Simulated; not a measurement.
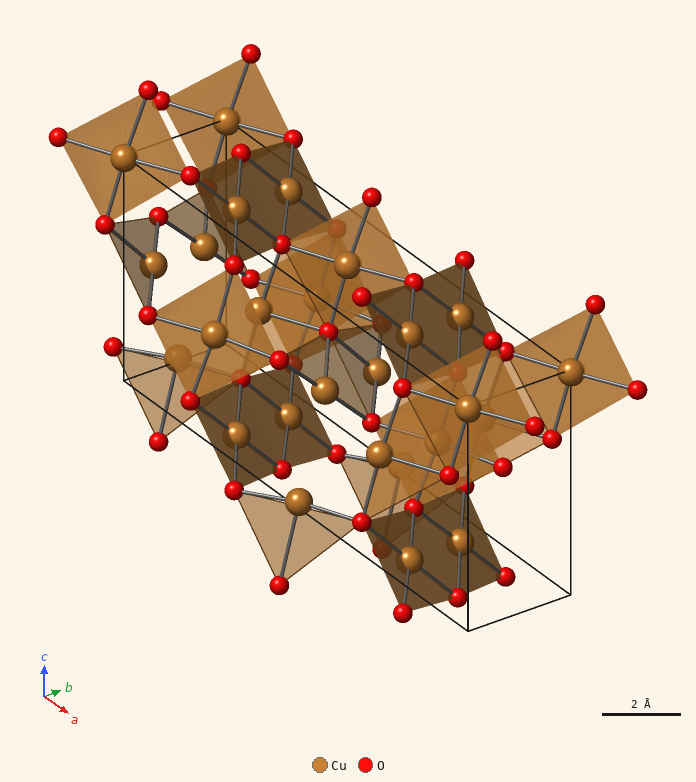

Figure 1. The structure as given in the input (polyhedral view of the cell 2 times as large as that of the calculation, set on its symmetry axes, seen slightly off an axis; polyhedra are completed across the faces of the cell). An atom can appear more than once, as a periodic image.

# Single-point calculation, with input and output: Cu$_{8}$O$_{7}$ (part 1 of 2)

- system: Cu$_{8}$O$_{7}$ (Cm, 15 atoms in the cell)
- method: DFT PBEsol, scalar-relativistic, plane waves, PAW, spin-polarised

The structure derives from a Materials Project entry. Figures and captions count atoms from 1; the log counts them from 0 in places.

## Input file
```yaml
crystal:
  lattice:
    - [5.743594, -2.942024, 0.0]
    - [5.743594, 2.942024, 0.0]
    - [-2.956696, 0.0, 5.105498]
  atoms:
    - { symbol: Cu, position: [0.997764, 0.997764, 0.00794], spin: 1.0 }
    - { symbol: Cu, position: [0.490852, 0.490852, 0.971467], spin: 1.0 }
    - { symbol: Cu, position: [0.499348, 0.99242, 0.999173], spin: 1.0 }
    - { symbol: Cu, position: [0.99242, 0.499348, 0.999173], spin: 1.0 }
    - { symbol: Cu, position: [0.255659, 0.255659, 0.499132], spin: 1.0 }
    - { symbol: Cu, position: [0.734689, 0.734689, 0.499874], spin: 1.0 }
    - { symbol: Cu, position: [0.735833, 0.241668, 0.514852], spin: 1.0 }
    - { symbol: Cu, position: [0.241668, 0.735833, 0.514852], spin: 1.0 }
    - { symbol: O, position: [0.189068, 0.189068, 0.129895] }
    - { symbol: O, position: [0.678769, 0.678769, 0.129907] }
    - { symbol: O, position: [0.80607, 0.80607, 0.87374] }
    - { symbol: O, position: [0.928235, 0.928235, 0.630486] }
    - { symbol: O, position: [0.308209, 0.308209, 0.858096] }
    - { symbol: O, position: [0.053917, 0.053917, 0.367494] }
    - { symbol: O, position: [0.547635, 0.547635, 0.405443] }
basis:
  ecutwfc: 420
kpoints:
  mp_grid: { grid: [4, 4, 4] }
hamiltonian:
  xc: pbesol
scf:
  occupations: { method: gaussian, width: 0.1 }
  lower_state_search: "off"
output:
  forces: true
  stress: true
  eigenvalues: true
  populations: true
magnetization:
  spin_polarized: true
```

Run as:
```bash
dft run input.yaml --threads 4 --pin off --max-ram 10240MiB --backend cpu --events-out ev --progress --plain --runs-dir out
```

## Log
```
Engine: dft, x86_64-unknown-linux-gnu
Pseudopotentials: kind: paw
Pseudopotential: Cu, paw, valence charge 19, recommended cutoff 420 eV (normal), Cu.paw
Pseudopotential: O, paw, valence charge 6, recommended cutoff 420 eV (normal), O.paw
Functional definition: PBEsol
  exchange = pbesol_x
  correlation = pbesol_c
Crystal: 15 atoms, lattice volume = 172.543 Å³
Basis set: ecut = 420 eV, 3361 PW (Γ), exchange–correlation on 90×90×80 points (8 copies of the dense FFT grid, shifted against one another)
Bands: 122, of which v1, the nominal top of the filled ones, is band 97 counted from 1 (96 counted from 0)
Symmetry: 2 space group operations
Space group: Cm (ITA 8), of the structure as read, at distance tolerance 5.6e-5 Å
Magnetic group: BNS 8.32 (UNI 39), of the structure as read, at distance tolerance 5.6e-5 Å
k-points: 24 of 64 (time reversal used)
Non-local potential: Cu, projectors of the file, l = 0: 3, l = 1: 2, l = 2: 3, l = 3: 1
Non-local potential: O, projectors of the file, l = 0: 2, l = 1: 2, l = 2: 1
PAW form: soft (Blöchl's): semilocal exchange-correlation on the pseudo side does not see the compensation charge
PAW frozen core: Cu, regenerated for the run's functional, and the local potential with it (the file was generated under x = pbe(κ = 0.804, μ = 0.2195149727645171), c = pbe(β = 0.06672455060314922))
PAW frozen core: O, regenerated for the run's functional, and the local potential with it (the file was generated under x = pbe(κ = 0.804, μ = 0.2195149727645171), c = pbe(β = 0.06672455060314922))
PAW one-centre angular grid: Cu, 590 points (default); XC on 64 Gauss nodes
PAW one-centre angular grid: O, 110 points (default); XC on 64 Gauss nodes
Initial density: superposition of atomic densities (chi_scale 0.1, normalization cell, long waves kept (reshape's long-wave potential 0.15 eV rms))
Starting moments: Σ|m| = 8 μB on 8 of 15 sites
Initial wavefunctions: pseudopotential atomic-orbital guess
Functional: x = pbesol(κ = 0.804, μ = 0.12345679012345678), c = pbesol(β = 0.046)
SCF iter   1: F=—  HF=-56624.995563 eV  |F-HF|=—  |Δ(HF+E_count)|=         —  Δρ=1.03e-1 (↑1.03e-1 ↓9.00e-2)  dr2=1.39e1  dr2_m=1.09e1  M=1.663 μB ∫|m|=2.054 μB  β_m=0.30  ethr=3.10e-3  ⟨swp⟩=5.0  Hψ=18447  notcnv=0  defer=71
preconditioner: auto → Kerker (q_TF=auto, 2.782 Å⁻¹)  [metal: Δε(μ)=0.014 eV  Ē_g=12.044 eV  σ=0.100 eV  W_gap=0.08  n_scr=60 (ndim 8)  ℏωp=32.2 eV  f_vac=0.008  D(μ)=6.29/eV (n_scr^D=60)]
spin=Collinear: Kerker preconditioning applied to the charge; magnetization (m = ρ↑ − ρ↓) channel mixes plain (no charge-response kernel on spin).
SCF iter   2: F=—  HF=-56625.295873 eV  |F-HF|=—  |Δ(HF+E_count)|=   3.00e-1  Δρ=7.11e-2 (↑7.11e-2 ↓6.21e-2)  dr2=4.90e0  dr2_m=5.05e0  M=2.141 μB ∫|m|=2.367 μB  β_m=0.30  ethr=3.10e-3  ⟨swp⟩=2.0  Hψ=9061  notcnv=0  defer=814
SCF iter   3: F=—  HF=-56625.474501 eV  |F-HF|=—  |Δ(HF+E_count)|=   1.79e-1  Δρ=5.80e-2 (↑5.80e-2 ↓4.63e-2)  dr2=5.12e0  dr2_m=3.14e0  M=1.657 μB ∫|m|=1.920 μB  β_m=0.30  ethr=2.53e-3  ⟨swp⟩=2.0  Hψ=7179  notcnv=0  defer=814
SCF iter   4: F=—  HF=-56625.604496 eV  |F-HF|=—  |Δ(HF+E_count)|=   1.30e-1  Δρ=3.60e-2 (↑3.60e-2 ↓2.67e-2)  dr2=6.50e-1  dr2_m=1.41e0  M=1.962 μB ∫|m|=2.154 μB  β_m=0.30  ethr=2.53e-3  ⟨swp⟩=2.0  Hψ=7102  notcnv=0  defer=789
SCF iter   5: F=—  HF=-56625.661634 eV  |F-HF|=—  |Δ(HF+E_count)|=   5.71e-2  Δρ=2.66e-2 (↑2.66e-2 ↓2.22e-2)  dr2=4.57e-1  dr2_m=8.49e-1  M=1.836 μB ∫|m|=2.015 μB  β_m=0.30  ethr=3.35e-4  ⟨swp⟩=2.1  Hψ=6328  notcnv=0  defer=786
SCF iter   6: F=—  HF=-56625.627857 eV  |F-HF|=—  |Δ(HF+E_count)|=   3.38e-2  Δρ=2.08e-2 (↑1.73e-2 ↓2.08e-2)  dr2=1.96e-1  dr2_m=5.21e-1  M=1.747 μB ∫|m|=1.912 μB  β_m=0.30  ethr=2.36e-4  ⟨swp⟩=2.0  Hψ=7802  notcnv=0  defer=786
SCF iter   7: F=—  HF=-56625.652282 eV  |F-HF|=—  |Δ(HF+E_count)|=   2.44e-2  Δρ=1.62e-2 (↑1.29e-2 ↓1.62e-2)  dr2=6.27e-2  dr2_m=3.19e-1  M=1.655 μB ∫|m|=1.808 μB  β_m=0.30  ethr=1.01e-4  ⟨swp⟩=2.0  Hψ=5748  notcnv=0  defer=769
SCF iter   8: F=—  HF=-56625.687580 eV  |F-HF|=—  |Δ(HF+E_count)|=   3.53e-2  Δρ=1.32e-2 (↑1.04e-2 ↓1.32e-2)  dr2=1.06e-1  dr2_m=1.90e-1  M=1.611 μB ∫|m|=1.751 μB  β_m=0.30  ethr=3.23e-5  ⟨swp⟩=2.0  Hψ=7627  notcnv=0  defer=757
Mixer restart at iter 8: flushing history
spin-set hold released at iteration 8 (site moments contracting): the magnetisation degrees of freedom join the quasi-Newton model from the next iteration; the mixer history was flushed
SCF iter   9: F=—  HF=-56625.704542 eV  |F-HF|=—  |Δ(HF+E_count)|=   1.70e-2  Δρ=1.08e-2 (↑9.43e-3 ↓1.08e-2)  dr2=1.26e-1  dr2_m=1.28e-1  M=1.521 μB ∫|m|=1.655 μB  β_m=0.47  ethr=3.23e-5  ⟨swp⟩=2.0  Hψ=8798  notcnv=0  defer=732
SCF iter  10: F=—  HF=-56625.743080 eV  |F-HF|=—  |Δ(HF+E_count)|=   3.85e-2  Δρ=1.30e-2 (↑9.20e-3 ↓1.30e-2)  dr2=4.80e-1  dr2_m=5.91e-2  M=1.479 μB ∫|m|=1.597 μB  β_m=0.33  ethr=3.23e-5  ⟨swp⟩=2.0  Hψ=10502  notcnv=0  defer=732
SCF iter  11: F=—  HF=-56625.726037 eV  |F-HF|=—  |Δ(HF+E_count)|=   1.70e-2  Δρ=5.27e-3 (↑5.27e-3 ↓4.99e-3)  dr2=1.07e-1  dr2_m=1.18e-2  M=1.333 μB ∫|m|=1.437 μB  β_m=0.33  ethr=3.23e-5  ⟨swp⟩=2.0  Hψ=11003  notcnv=0  defer=719
SCF iter  12: F=—  HF=-56625.719753 eV  |F-HF|=—  |Δ(HF+E_count)|=   6.28e-3  Δρ=2.08e-3 (↑2.08e-3 ↓1.80e-3)  dr2=1.18e-2  dr2_m=3.31e-3  M=1.246 μB ∫|m|=1.343 μB  β_m=0.49  ethr=3.23e-5  ⟨swp⟩=2.0  Hψ=6888  notcnv=0  defer=719
SCF iter  13: F=—  HF=-56625.721587 eV  |F-HF|=—  |Δ(HF+E_count)|=   1.83e-3  Δρ=2.18e-3 (↑2.18e-3 ↓1.80e-3)  dr2=1.38e-2  dr2_m=2.44e-3  M=1.210 μB ∫|m|=1.304 μB  β_m=0.55  ethr=6.11e-6  ⟨swp⟩=2.0  Hψ=7016  notcnv=0  defer=719
SCF iter  14: F=—  HF=-56625.722780 eV  |F-HF|=—  |Δ(HF+E_count)|=   1.19e-3  Δρ=1.68e-3 (↑1.61e-3 ↓1.68e-3)  dr2=8.74e-3  dr2_m=1.73e-3  M=1.161 μB ∫|m|=1.258 μB  β_m=0.56  ethr=6.11e-6  ⟨swp⟩=2.0  Hψ=8871  notcnv=0  defer=719
SCF iter  15: F=—  HF=-56625.724624 eV  |F-HF|=—  |Δ(HF+E_count)|=   1.84e-3  Δρ=2.80e-3 (↑1.43e-3 ↓2.80e-3)  dr2=2.13e-2  dr2_m=1.52e-3  M=1.094 μB ∫|m|=1.208 μB  β_m=0.54  ethr=4.50e-6  ⟨swp⟩=2.0  Hψ=9502  notcnv=0  defer=719
SCF iter  16: F=—  HF=-56625.724589 eV  |F-HF|=—  |Δ(HF+E_count)|=   3.59e-5  Δρ=1.72e-3 (↑1.72e-3 ↓1.36e-3)  dr2=1.05e-2  dr2_m=6.64e-4  M=1.070 μB ∫|m|=1.187 μB  β_m=0.49  ethr=4.50e-6  ⟨swp⟩=2.0  Hψ=6980  notcnv=0  defer=719
SCF iter  17: F=—  HF=-56625.724274 eV  |F-HF|=—  |Δ(HF+E_count)|=   3.15e-4  Δρ=1.79e-3 (↑1.21e-3 ↓1.79e-3)  dr2=1.17e-2  dr2_m=6.97e-4  M=1.024 μB ∫|m|=1.152 μB  β_m=0.51  ethr=4.50e-6  ⟨swp⟩=2.0  Hψ=7310  notcnv=0  defer=719
SCF iter  18: F=—  HF=-56625.724650 eV  |F-HF|=—  |Δ(HF+E_count)|=   3.77e-4  Δρ=1.69e-3 (↑1.18e-3 ↓1.69e-3)  dr2=9.33e-3  dr2_m=4.53e-4  M=1.011 μB ∫|m|=1.138 μB  β_m=0.39  ethr=4.50e-6  ⟨swp⟩=2.0  Hψ=7088  notcnv=0  defer=715
SCF iter  19: F=—  HF=-56625.724022 eV  |F-HF|=—  |Δ(HF+E_count)|=   6.29e-4  Δρ=7.11e-4 (↑3.50e-4 ↓7.11e-4)  dr2=7.50e-4  dr2_m=2.63e-4  M=0.986 μB ∫|m|=1.116 μB  β_m=0.57  ethr=4.50e-6  ⟨swp⟩=1.5  Hψ=5714  notcnv=0  defer=711
SCF iter  20: F=—  HF=-56625.724305 eV  |F-HF|=—  |Δ(HF+E_count)|=   2.83e-4  Δρ=8.53e-4 (↑8.53e-4 ↓6.72e-4)  dr2=2.54e-3  dr2_m=2.39e-4  M=0.968 μB ∫|m|=1.098 μB  β_m=0.57  ethr=3.86e-7  ⟨swp⟩=2.0  Hψ=9849  notcnv=0  defer=711
SCF iter  21: F=—  HF=-56625.724659 eV  |F-HF|=—  |Δ(HF+E_count)|=   3.54e-4  Δρ=1.15e-3 (↑1.02e-3 ↓1.15e-3)  dr2=6.51e-3  dr2_m=9.37e-5  M=0.953 μB ∫|m|=1.077 μB  β_m=0.20  ethr=3.86e-7  ⟨swp⟩=2.0  Hψ=9848  notcnv=0  defer=711  recentre
SCF iter  22: F=—  HF=-56625.724245 eV  |F-HF|=—  |Δ(HF+E_count)|=   4.14e-4  Δρ=4.02e-4 (↑4.02e-4 ↓3.80e-4)  dr2=4.28e-4  dr2_m=1.18e-4  M=0.959 μB ∫|m|=1.084 μB  β_m=0.24  ethr=3.86e-7  ⟨swp⟩=2.0  Hψ=9772  notcnv=0  defer=711
SCF iter  23: F=—  HF=-56625.724283 eV  |F-HF|=—  |Δ(HF+E_count)|=   3.76e-5  Δρ=2.67e-4 (↑2.67e-4 ↓2.30e-4)  dr2=1.93e-4  dr2_m=4.82e-5  M=0.936 μB ∫|m|=1.055 μB  β_m=0.44  ethr=2.21e-7  ⟨swp⟩=2.0  Hψ=7669  notcnv=0  defer=711
SCF iter  24: F=—  HF=-56625.724307 eV  |F-HF|=—  |Δ(HF+E_count)|=   2.47e-5  Δρ=2.52e-4 (↑2.32e-4 ↓2.52e-4)  dr2=1.76e-4  dr2_m=3.23e-5  M=0.921 μB ∫|m|=1.038 μB  β_m=0.69  ethr=9.94e-8  ⟨swp⟩=2.0  Hψ=7028  notcnv=0  defer=711
SCF iter  25: F=—  HF=-56625.724437 eV  |F-HF|=—  |Δ(HF+E_count)|=   1.30e-4  Δρ=3.84e-4 (↑2.74e-4 ↓3.84e-4)  dr2=4.68e-4  dr2_m=3.15e-5  M=0.909 μB ∫|m|=1.024 μB  β_m=0.55  ethr=9.09e-8  ⟨swp⟩=2.0  Hψ=9756  notcnv=0  defer=711  recentre
SCF iter  26: F=—  HF=-56625.724405 eV  |F-HF|=—  |Δ(HF+E_count)|=   3.18e-5  Δρ=3.43e-4 (↑3.43e-4 ↓2.32e-4)  dr2=4.20e-4  dr2_m=2.19e-5  M=0.905 μB ∫|m|=1.018 μB  β_m=0.50  ethr=9.09e-8  ⟨swp⟩=2.0  Hψ=9775  notcnv=0  defer=711
SCF iter  27: F=—  HF=-56625.724400 eV  |F-HF|=—  |Δ(HF+E_count)|=   5.57e-6  Δρ=2.96e-4 (↑2.42e-4 ↓2.96e-4)  dr2=3.77e-4  dr2_m=1.10e-5  M=0.890 μB ∫|m|=1.000 μB  β_m=0.50  ethr=9.09e-8  ⟨swp⟩=2.0  Hψ=8557  notcnv=0  defer=711
SCF iter  28: F=—  HF=-56625.724379 eV  |F-HF|=—  |Δ(HF+E_count)|=   2.05e-5  Δρ=1.84e-4 (↑1.58e-4 ↓1.84e-4)  dr2=1.16e-4  dr2_m=8.21e-6  M=0.887 μB ∫|m|=0.994 μB  β_m=0.49  ethr=9.09e-8  ⟨swp⟩=2.0  Hψ=6552  notcnv=0  defer=711
SCF iter  29: F=—  HF=-56625.724378 eV  |F-HF|=—  |Δ(HF+E_count)|=   7.92e-7  Δρ=1.25e-4 (↑1.25e-4 ↓8.94e-5)  dr2=3.51e-5  dr2_m=7.48e-6  M=0.884 μB ∫|m|=0.991 μB  β_m=0.74  ethr=5.95e-8  ⟨swp⟩=2.1  Hψ=6886  notcnv=0  defer=711
SCF iter  30: F=—  HF=-56625.724539 eV  |F-HF|=—  |Δ(HF+E_count)|=   1.60e-4  Δρ=2.15e-4 (↑1.15e-4 ↓2.15e-4)  dr2=1.31e-4  dr2_m=8.80e-6  M=0.880 μB ∫|m|=0.984 μB  β_m=0.74  ethr=1.81e-8  ⟨swp⟩=2.0  Hψ=7972  notcnv=0  defer=711
SCF iter  31: F=—  HF=-56625.724539 eV  |F-HF|=—  |Δ(HF+E_count)|=   1.67e-7  Δρ=1.54e-4 (↑1.54e-4 ↓1.36e-4)  dr2=1.07e-4  dr2_m=3.14e-6  M=0.877 μB ∫|m|=0.980 μB  β_m=0.65  ethr=1.81e-8  ⟨swp⟩=2.0  Hψ=9610  notcnv=0  defer=711
SCF iter  32: F=—  HF=-56625.724536 eV  |F-HF|=—  |Δ(HF+E_count)|=   2.41e-6  Δρ=1.16e-4 (↑1.16e-4 ↓9.93e-5)  dr2=6.05e-5  dr2_m=1.43e-6  M=0.873 μB ∫|m|=0.974 μB  β_m=0.50  ethr=1.81e-8  ⟨swp⟩=2.0  Hψ=7510  notcnv=0  defer=711
SCF iter  33: F=—  HF=-56625.724535 eV  |F-HF|=—  |Δ(HF+E_count)|=   1.70e-6  Δρ=9.73e-5 (↑7.53e-5 ↓9.73e-5)  dr2=3.96e-5  dr2_m=6.32e-7  M=0.871 μB ∫|m|=0.971 μB  β_m=0.37  ethr=1.81e-8  ⟨swp⟩=2.0  Hψ=7537  notcnv=0  defer=711
SCF iter  34: F=—  HF=-56625.724532 eV  |F-HF|=—  |Δ(HF+E_count)|=   2.67e-6  Δρ=3.32e-5 (↑2.64e-5 ↓3.32e-5)  dr2=2.20e-6  dr2_m=6.79e-7  M=0.869 μB ∫|m|=0.970 μB  β_m=0.54  ethr=1.81e-8  ⟨swp⟩=1.6  Hψ=5226  notcnv=0  defer=711
SCF iter  35: F=—  HF=-56625.724532 eV  |F-HF|=—  |Δ(HF+E_count)|=   1.78e-7  Δρ=2.29e-5 (↑2.29e-5 ↓1.87e-5)  dr2=9.80e-7  dr2_m=4.39e-7  M=0.869 μB ∫|m|=0.969 μB  β_m=0.77  ethr=1.14e-9  ⟨swp⟩=1.8  Hψ=5784  notcnv=0  defer=711
SCF iter  36: F=—  HF=-56625.724533 eV  |F-HF|=—  |Δ(HF+E_count)|=   4.66e-7  Δρ=2.87e-5 (↑2.53e-5 ↓2.87e-5)  dr2=3.20e-6  dr2_m=1.86e-7  M=0.869 μB ∫|m|=0.968 μB  β_m=0.65  ethr=5.05e-10  ⟨swp⟩=2.0  Hψ=8613  notcnv=0  defer=711  recentre
SCF iter  37: F=—  HF=-56625.724533 eV  |F-HF|=—  |Δ(HF+E_count)|=   4.62e-7  Δρ=3.64e-5 (↑3.36e-5 ↓3.64e-5)  dr2=5.82e-6  dr2_m=8.53e-8  M=0.869 μB ∫|m|=0.968 μB  β_m=0.46  ethr=5.05e-10  ⟨swp⟩=2.0  Hψ=9814  notcnv=0  defer=711
SCF iter  38: F=—  HF=-56625.724533 eV  |F-HF|=—  |Δ(HF+E_count)|=   2.62e-7  Δρ=3.58e-5 (↑3.58e-5 ↓2.80e-5)  dr2=5.47e-6  dr2_m=6.18e-8  M=0.869 μB ∫|m|=0.969 μB  β_m=0.32  ethr=5.05e-10  ⟨swp⟩=2.0  Hψ=9806  notcnv=0  defer=711
SCF iter  39: F=—  HF=-56625.724532 eV  |F-HF|=—  |Δ(HF+E_count)|=   2.81e-7  Δρ=1.63e-5 (↑9.62e-6 ↓1.63e-5)  dr2=8.44e-7  dr2_m=4.29e-8  M=0.870 μB ∫|m|=0.970 μB  β_m=0.26  ethr=5.05e-10  ⟨swp⟩=2.0  Hψ=8227  notcnv=0  defer=711
SCF iter  40: F=—  HF=-56625.724532 eV  |F-HF|=—  |Δ(HF+E_count)|=   3.91e-8  Δρ=7.13e-6 (↑4.95e-6 ↓7.13e-6)  dr2=1.37e-7  dr2_m=2.83e-8  M=0.870 μB ∫|m|=0.970 μB  β_m=0.28  ethr=4.35e-10  ⟨swp⟩=1.8  Hψ=5438  notcnv=0  defer=711
iter 41 did not close the SCF: its close was put off for a magnetic moment that had not settled (scf_convergence_deferred on its scf_iter line)
SCF iter  41: F=-56625.724532 eV  HF=-56625.724532 eV  |F-HF|=6.96e-9  |Δ(HF+E_count)|=   6.17e-9  Δρ=4.59e-6 (↑3.51e-6 ↓4.59e-6)  dr2=2.57e-8  dr2_m=2.19e-8  M=0.871 μB ∫|m|=0.970 μB  β_m=0.64  ethr=5.15e-11  ⟨swp⟩=9.4  Hψ=24797  notcnv=0
SCF iter  42: F=—  HF=-56625.724532 eV  |F-HF|=—  |Δ(HF+E_count)|=   1.51e-8  Δρ=5.89e-6 (↑3.82e-6 ↓5.89e-6)  dr2=1.01e-7  dr2_m=1.23e-8  M=0.871 μB ∫|m|=0.970 μB  β_m=0.82  ethr=1.32e-11  ⟨swp⟩=2.0  Hψ=8614  notcnv=0
SCF iter  43: F=—  HF=-56625.724533 eV  |F-HF|=—  |Δ(HF+E_count)|=   1.34e-7  Δρ=1.94e-5 (↑1.94e-5 ↓1.75e-5)  dr2=1.85e-6  dr2_m=8.98e-9  M=0.871 μB ∫|m|=0.970 μB  β_m=0.51  ethr=1.32e-11  ⟨swp⟩=2.0  Hψ=9834  notcnv=0  recentre
iter 44 did not close the SCF: its close was put off for a magnetic moment that had not settled (scf_convergence_deferred on its scf_iter line)
SCF iter  44: F=-56625.724532 eV  HF=-56625.724532 eV  |F-HF|=4.17e-8  |Δ(HF+E_count)|=   1.27e-7  Δρ=3.26e-6 (↑3.26e-6 ↓2.19e-6)  dr2=4.52e-8  dr2_m=2.33e-9  M=0.871 μB ∫|m|=0.970 μB  β_m=0.67  ethr=1.32e-11  ⟨swp⟩=1.8  Hψ=16645  notcnv=0
SCF iter  45: F=—  HF=-56625.724532 eV  |F-HF|=—  |Δ(HF+E_count)|=   1.06e-8  Δρ=6.87e-6 (↑4.98e-6 ↓6.87e-6)  dr2=1.80e-7  dr2_m=1.87e-9  M=0.871 μB ∫|m|=0.970 μB  β_m=0.49  ethr=1.32e-11  ⟨swp⟩=2.0  Hψ=9454  notcnv=0  recentre
iter 46 did not close the SCF: its close was put off for a magnetic moment that had not settled (scf_convergence_deferred on its scf_iter line)
SCF iter  46: F=-56625.724532 eV  HF=-56625.724532 eV  |F-HF|=7.01e-8  |Δ(HF+E_count)|=   6.85e-9  Δρ=3.67e-6 (↑3.34e-6 ↓3.67e-6)  dr2=6.45e-8  dr2_m=1.49e-9  M=0.871 μB ∫|m|=0.971 μB  β_m=0.36  ethr=1.32e-11  ⟨swp⟩=1.0  Hψ=15508  notcnv=0
SCF iter  47: F=-56625.724532 eV  HF=-56625.724532 eV  |F-HF|=1.50e-8  |Δ(HF+E_count)|=   3.85e-9  Δρ=1.94e-6 (↑1.94e-6 ↓1.22e-6)  dr2=1.46e-8  dr2_m=7.85e-10  M=0.872 μB ∫|m|=0.971 μB  ethr=1.32e-11  ⟨swp⟩=2.0  Hψ=15025  notcnv=0
SCF 1 converged in 47 iterations: F = -56625.724532 eV  dr2 = 1.46e-8
  greatest PAW one-centre occupation: 1.000 electrons in one spin orbital (limit 2), on the Cu atom at site 1 (counted from 0), in its partial waves of l = 0
```

Cost: the PBEsol single point behind this (15 atoms in its input) needed 4.8 min on 4 threads of Intel Xeon at 2.5 GHz (Skylake/Cascade Lake), with a peak memory of 1.2 GiB. The host was shared, so the time is rough. The program was a development build.
